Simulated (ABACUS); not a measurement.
**Band-structure run of HgSe (part 1 of 3)**

HgSe (F-43m, 2 atoms in the cell), computed with Kohn-Sham DFT of a periodic cell, PBE, spin-orbit coupling, PseudoDojo NC FR 0.4 PBE standard, no spin polarisation (ABACUS 3.10.1).

The structure derives from an entry of the Crystallography Open Database.

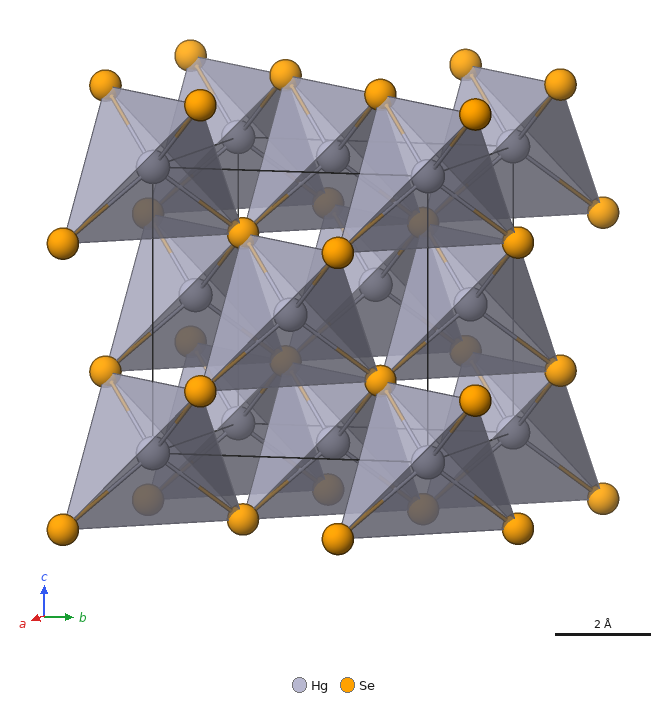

Fig. 1: The input geometry (polyhedral view of the cell 4 times as large as that of the calculation, set on its symmetry axes, seen slightly off an axis; polyhedra are completed across the faces of the cell).

## Summary

- outcome: converged
- space group (tolerance 0.01 Å): F-43m (216)
- electrons treated: 36
- free energy: −7835.9755 eV
- Fermi energy of the self-consistent step: 9.265 eV
- gap on the k-point mesh: none (metallic)
- pressure: 4.16 GPa
- largest force (length of the vector): under 0.001 eV/Å
- hardware: 4 threads of Intel Xeon (Granite Rapids), 16 GiB of memory available, shared host

## Notes

Points of doubt noted for this run: home made orbitals.

## Input
```
INPUT_PARAMETERS
suffix              HgSe
calculation         scf
basis_type          lcao
pseudo_dir          ./
orbital_dir         ./
symmetry            0
dft_functional      pbe
ecutwfc             100
pseudo_rcut         10
nspin               4
nbands              56
ks_solver           genelpa
smearing_method     fd
smearing_sigma      0.00367493
scf_thr             1e-07
scf_nmax            100
mixing_type         broyden
mixing_beta         0.4
cal_force           1
cal_stress          1
noncolin            0
lspinorb            1
out_mul             1
out_chg             1
out_pot             2
out_elf             0
```

## File STRU
```
ATOMIC_SPECIES
Hg 200.5920 Hg.upf
Se 78.9710 Se.upf

NUMERICAL_ORBITAL
Hg_confined-atom_7au_3s2p2d1f.orb
Se_confined-atom_7au_2s2p2d.orb

LATTICE_CONSTANT
1.8897261246

LATTICE_VECTORS
0.0000000000 3.0390000000 3.0390000000
3.0390000000 0.0000000000 3.0390000000
3.0390000000 3.0390000000 0.0000000000

ATOMIC_POSITIONS
Cartesian

Hg
0.0
1
0.0000000000 0.0000000000 0.0000000000 1 1 1

Se
0.0
1
4.5585000000 4.5585000000 4.5585000000 1 1 1
```

## File KPT
```
K_POINTS
0
Gamma
5 5 5 0 0 0
```

Launch command:
```bash
OMP_NUM_THREADS=1 mpirun -np 4 abacus > log
```

## Output
```
ABACUS v3.10.1

               Atomic-orbital Based Ab-initio Computation at UStc

 ------------------------------------------------------------------------------------

 READING GENERAL INFORMATION
                           global_out_dir = OUT.HgSe/
                           global_in_card = INPUT
                               pseudo_dir = ./
                              orbital_dir = ./
                                    DSIZE = 4
                                    GSIZE = 1

 READING UNITCELL INFORMATION
                                    ntype = 2
                  lattice constant (Bohr) = 1.88973
              lattice constant (Angstrom) = 1

 READING ATOM TYPE 1
                               atom label = Hg
                      L=0, number of zeta = 3
                      L=1, number of zeta = 2
                      L=2, number of zeta = 2
                      L=3, number of zeta = 1
             number of atom for this type = 1
               magnetization of element 1 = [ 0, 0, 0 ]

 READING ATOM TYPE 2
                               atom label = Se
                      L=0, number of zeta = 2
                      L=1, number of zeta = 2
                      L=2, number of zeta = 2
             number of atom for this type = 1
               magnetization of element 2 = [ 0, 0, 0 ]

                        TOTAL ATOM NUMBER = 2
CARTESIAN COORDINATES ( UNIT =       1.889726124600 Bohr ).
    atom                   x                   y                   z     mag                  vx                  vy                  vz
tauc_Hg1            0.0000000000        0.0000000000        0.0000000000  0.0000        0.0000000000        0.0000000000        0.0000000000
tauc_Se1            4.5585000000        4.5585000000        4.5585000000  0.0000        0.0000000000        0.0000000000        0.0000000000

                          Volume (Bohr^3) = 378.808
                             Volume (A^3) = 56.1334

 Lattice vectors: (Cartesian coordinate: in unit of a_0)
                   +0              +3.039              +3.039
               +3.039                  +0              +3.039
               +3.039              +3.039                  +0
 Reciprocal vectors: (Cartesian coordinate: in unit of 2 pi/a_0)
            -0.164528           +0.164528           +0.164528
            +0.164528           -0.164528           +0.164528
            +0.164528           +0.164528           -0.164528
 The esolver type has been set to : ksdft_lcao

                PAO radial cut off (Bohr) = 10

 Read in pseudopotential file is Hg.upf
                     pseudopotential type = NC
          exchange-correlation functional = PBE
                 nonlocal core correction = 1
                        valence electrons = 20
                                     lmax = 3
                           number of zeta = 6
                     number of projectors = 12
                           L of projector = 0
                           L of projector = 0
                           L of projector = 1
                           L of projector = 1
                           L of projector = 1
                           L of projector = 1
                           L of projector = 2
                           L of projector = 2
                           L of projector = 2
                           L of projector = 2
                           L of projector = 3
                           L of projector = 3
                PAO radial cut off (Bohr) = 10

 Read in pseudopotential file is Se.upf
                     pseudopotential type = NC
          exchange-correlation functional = PBE
                 nonlocal core correction = 1
                        valence electrons = 16
                                     lmax = 2
                           number of zeta = 5
                     number of projectors = 10
                           L of projector = 0
                           L of projector = 0
                           L of projector = 1
                           L of projector = 1
                           L of projector = 1
                           L of projector = 1
                           L of projector = 2
                           L of projector = 2
                           L of projector = 2
                           L of projector = 2
     initial pseudo atomic orbital number = 38

 SETUP THE ELECTRONS NUMBER
            electron number of element Hg = 20
      total electron number of element Hg = 20
            electron number of element Se = 16
      total electron number of element Se = 16
            AUTOSET number of electrons:  = 36
                           occupied bands = 36
                                   NLOCAL = 88
                                   NBANDS = 56
                                   NBANDS = 56
                                   NLOCAL = 88

%%%%%%%%%%%%%%%%%%%%%%%%%%%%%%%%%%%%%%%%%%%%%%%%%%%%%%%%%%%%%%%%%%%%%%%%%%%%%%%%%%%%%%%%%%%%%%%%%%%%%%%%%%
 Warning: the number of valence electrons in pseudopotential > 12 for Hg: [Xe] 4f14 5d10 6s2
 Warning: the number of valence electrons in pseudopotential > 6 for Se: [Ar] 3d10 4s2 4p4
 Pseudopotentials with additional electrons can yield (more) accurate outcomes, but may be less efficient.
 If you're confident that your chosen pseudopotential is appropriate, you can safely ignore this warning.
%%%%%%%%%%%%%%%%%%%%%%%%%%%%%%%%%%%%%%%%%%%%%%%%%%%%%%%%%%%%%%%%%%%%%%%%%%%%%%%%%%%%%%%%%%%%%%%%%%%%%%%%%%

 SETUP THE PLANE WAVE BASIS
 energy cutoff for charge/potential (unit:Ry) = 400
            fft grid for charge/potential = [ 54, 54, 54 ]
                        fft grid division = [ 2, 2, 2 ]
        big fft grid for charge/potential = [ 27, 27, 27 ]
                                     nbxx = 5103
                                     nrxx = 40824

 SETUP PLANE WAVES FOR CHARGE/POTENTIAL
                    number of plane waves = 51253
                         number of sticks = 1813

 PARALLEL PW FOR CHARGE/POTENTIAL
     PROC   COLUMNS(POT)             PW
        1            454          12815
        2            453          12812
        3            453          12814
        4            453          12812
 --------------- sum -------------------
        4           1813          51253
                            number of |g| = 448
                                  max |g| = 36.1647
                                  min |g| = 0.0812082

----------- Double Check Mixing Parameters Begin ------------
mixing_type: broyden
mixing_beta: 0.4
mixing_gg0: 1
mixing_gg0_min: 0.1
mixing_beta_mag: 1.6
mixing_gg0_mag: 0
mixing_ndim: 8
----------- Double Check Mixing Parameters End ------------

 SETUP K-POINTS
                                    nspin = 4
                   Input type of k points = Monkhorst-Pack(Gamma)
                                   nkstot = 125
K-POINTS DIRECT COORDINATES
 KPOINTS    DIRECT_X    DIRECT_Y    DIRECT_Z  WEIGHT
       1  0.00000000  0.00000000  0.00000000  0.0080
       2  0.20000000  0.00000000  0.00000000  0.0080
       3  0.40000000  0.00000000  0.00000000  0.0080
       4  0.60000000  0.00000000  0.00000000  0.0080
       5  0.80000000  0.00000000  0.00000000  0.0080
       6  0.00000000  0.20000000  0.00000000  0.0080
       7  0.20000000  0.20000000  0.00000000  0.0080
       8  0.40000000  0.20000000  0.00000000  0.0080
       9  0.60000000  0.20000000  0.00000000  0.0080
      10  0.80000000  0.20000000  0.00000000  0.0080
      11  0.00000000  0.40000000  0.00000000  0.0080
      12  0.20000000  0.40000000  0.00000000  0.0080
      13  0.40000000  0.40000000  0.00000000  0.0080
      14  0.60000000  0.40000000  0.00000000  0.0080
      15  0.80000000  0.40000000  0.00000000  0.0080
      16  0.00000000  0.60000000  0.00000000  0.0080
      17  0.20000000  0.60000000  0.00000000  0.0080
      18  0.40000000  0.60000000  0.00000000  0.0080
      19  0.60000000  0.60000000  0.00000000  0.0080
      20  0.80000000  0.60000000  0.00000000  0.0080
      21  0.00000000  0.80000000  0.00000000  0.0080
      22  0.20000000  0.80000000  0.00000000  0.0080
      23  0.40000000  0.80000000  0.00000000  0.0080
      24  0.60000000  0.80000000  0.00000000  0.0080
      25  0.80000000  0.80000000  0.00000000  0.0080
      26  0.00000000  0.00000000  0.20000000  0.0080
      27  0.20000000  0.00000000  0.20000000  0.0080
      28  0.40000000  0.00000000  0.20000000  0.0080
      29  0.60000000  0.00000000  0.20000000  0.0080
      30  0.80000000  0.00000000  0.20000000  0.0080
[... 95 further k points ...]

           k-point number in this process = 125
       minimum distributed K point number = 125

[... K-POINTS CARTESIAN COORDINATES: 125 rows ...]

[... K-POINTS DIRECT COORDINATES: 125 rows ...]

 SETUP PLANE WAVES FOR WAVE FUNCTIONS
     energy cutoff for wavefunc (unit:Ry) = 100
              fft grid for wave functions = [ 54, 54, 54 ]
                    number of plane waves = 8291
                         number of sticks = 547

 PARALLEL PW FOR WAVE FUNCTIONS
     PROC   COLUMNS(POT)             PW
        1            137           2073
        2            137           2072
        3            136           2073
        4            137           2073
 --------------- sum -------------------
        4            547           8291

 SET NONLOCAL PSEUDOPOTENTIAL PROJECTORS
 SET NONLOCAL PSEUDOPOTENTIAL PROJECTORS
 max number of nonlocal projetors among all species is 12

 -------------------------------------------
 SELF-CONSISTENT
 -------------------------------------------

 SETUP SEARCHING RADIUS FOR PROGRAM TO SEARCH ADJACENT ATOMS
                  longest orb rcut (Bohr) = 7
   longest nonlocal projector rcut (Bohr) = 1.94
                     search radius (Bohr) = 17.9
              searching radius is (Bohr)) = 17.9
         searching radius unit is (Bohr)) = 1.89
                         PeriodicBoundary = 1
                        Radius(unit:lat0) = 9.46
                                   glayer = [ 4, 4, 4 ]
                             glayer_minus = [ 3, 3, 3 ]

Find the coordinate range of the input atom(unit:lat0).
                                  min_tau = [ -18.2, -18.2, -18.2 ]
                                  max_tau = [ 22.8, 22.8, 22.8 ]
                                BoxNumber = [ 7, 7, 7 ]

 SETUP EXTENDED REAL SPACE GRID FOR GRID INTEGRATION
                          real space grid = [ 54, 54, 54 ]
                 big cell numbers in grid = [ 27, 27, 27 ]
             meshcell numbers in big cell = [ 2, 2, 2 ]
                        extended fft grid = [ 29, 29, 29 ]
                dimension of extened grid = [ 86, 86, 86 ]
                            UnitCellTotal = 125
              Atom number in sub-FFT-grid = 2
    Local orbitals number in sub-FFT-grid = 88
                                ParaV.nnr = 81208
                                 init_chg = atomic

 LCAO ALGORITHM --------------- ION=   1  ELEC=   1--------------------------------
total magnetism (Bohr mag/cell)	7.28498e-16	8.99428e-16	-1.86836e-15
       absolute magnetism (Bohr mag/cell) = 4.65874e-15

 Density error is 0.028196624602
----------------------------------------------------------
     Energy           Rydberg                 eV
----------------------------------------------------------
 E_KohnSham     -575.9251562858      -7835.8637470275
 E_Harris       -577.0234116609      -7850.8062779879
 E_Fermi        0.6623485545         9.0117144032
----------------------------------------------------------

 LCAO ALGORITHM --------------- ION=   1  ELEC=   2--------------------------------
total magnetism (Bohr mag/cell)	-5.14528e-16	6.20962e-16	-7.72162e-18
       absolute magnetism (Bohr mag/cell) = 3.58689e-15

 Density error is 0.0124228217205
----------------------------------------------------------
     Energy           Rydberg                 eV
----------------------------------------------------------
 E_KohnSham     -575.9328024309      -7835.9677781678
 E_Harris       -576.0386707517      -7837.4081905688
 E_Fermi        0.6744559782         9.1764443538
----------------------------------------------------------

 LCAO ALGORITHM --------------- ION=   1  ELEC=   3--------------------------------
total magnetism (Bohr mag/cell)	-7.93504e-16	7.803e-16	1.45777e-15
       absolute magnetism (Bohr mag/cell) = 4.20153e-15

 Density error is 0.00635659751352
----------------------------------------------------------
     Energy           Rydberg                 eV
----------------------------------------------------------
 E_KohnSham     -575.9333360671      -7835.9750386621
 E_Harris       -575.9315985654      -7835.9513987385
 E_Fermi        0.6796079125         9.2465400154
----------------------------------------------------------

 LCAO ALGORITHM --------------- ION=   1  ELEC=   4--------------------------------
total magnetism (Bohr mag/cell)	-1.50022e-16	7.9505e-16	5.55758e-16
       absolute magnetism (Bohr mag/cell) = 4.34331e-15

 Density error is 0.000728226087661
----------------------------------------------------------
     Energy           Rydberg                 eV
----------------------------------------------------------
 E_KohnSham     -575.9333669689      -7835.9754591022
 E_Harris       -575.9579682663      -7836.3101769246
 E_Fermi        0.6812201988         9.2684762969
----------------------------------------------------------

 LCAO ALGORITHM --------------- ION=   1  ELEC=   5--------------------------------
total magnetism (Bohr mag/cell)	-6.61551e-16	8.89263e-17	-2.30725e-16
       absolute magnetism (Bohr mag/cell) = 2.80757e-15

 Density error is 0.000166812408415
----------------------------------------------------------
     Energy           Rydberg                 eV
----------------------------------------------------------
 E_KohnSham     -575.9333691596      -7835.9754889074
 E_Harris       -575.9264959986      -7835.8819747551
 E_Fermi        0.6808068010         9.2628517309
----------------------------------------------------------

 LCAO ALGORITHM --------------- ION=   1  ELEC=   6--------------------------------
total magnetism (Bohr mag/cell)	4.00981e-16	6.62347e-16	5.65589e-16
       absolute magnetism (Bohr mag/cell) = 3.27202e-15

 Density error is 4.39427942228e-05
----------------------------------------------------------
     Energy           Rydberg                 eV
----------------------------------------------------------
 E_KohnSham     -575.9333692554      -7835.9754902118
 E_Harris       -575.9246731500      -7835.8571736272
 E_Fermi        0.6808956556         9.2640606596
----------------------------------------------------------

 LCAO ALGORITHM --------------- ION=   1  ELEC=   7--------------------------------
total magnetism (Bohr mag/cell)	5.05931e-16	1.42172e-16	1.29522e-15
       absolute magnetism (Bohr mag/cell) = 4.16721e-15

 Density error is 1.91347690671e-05
----------------------------------------------------------
     Energy           Rydberg                 eV
----------------------------------------------------------
 E_KohnSham     -575.9333693103      -7835.9754909586
 E_Harris       -575.9337839508      -7835.9811324312
 E_Fermi        0.6809732378         9.2651162196
----------------------------------------------------------

 LCAO ALGORITHM --------------- ION=   1  ELEC=   8--------------------------------
total magnetism (Bohr mag/cell)	7.99682e-17	2.62443e-17	-3.82841e-16
       absolute magnetism (Bohr mag/cell) = 3.88091e-15

 Density error is 1.16171627891e-06
----------------------------------------------------------
     Energy           Rydberg                 eV
```
